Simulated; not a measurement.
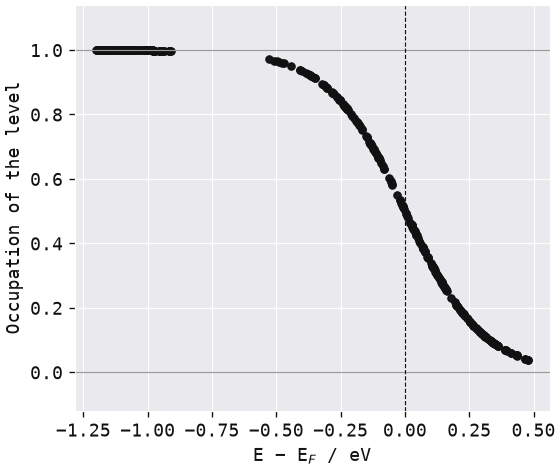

Occupations of the one-electron levels of the k mesh against their energy, from a run on NiI2, space group R-3m (No. 166), 3 atoms in the cell, with the program.

Question: Name the smearing function and its width.

Answer: Fermi-Dirac smearing with a width of 0.15 eV. The occupations stay between 0 and 1 and have long exponential tails; the slope at the Fermi level is 1/(4 × width).

Timing: the run behind this (3 atoms in its input) needed 3.2 min (wall time) on one thread of Intel Xeon 6975P-C (Granite Rapids). The host was shared, so the time is rough. The program was a development build.
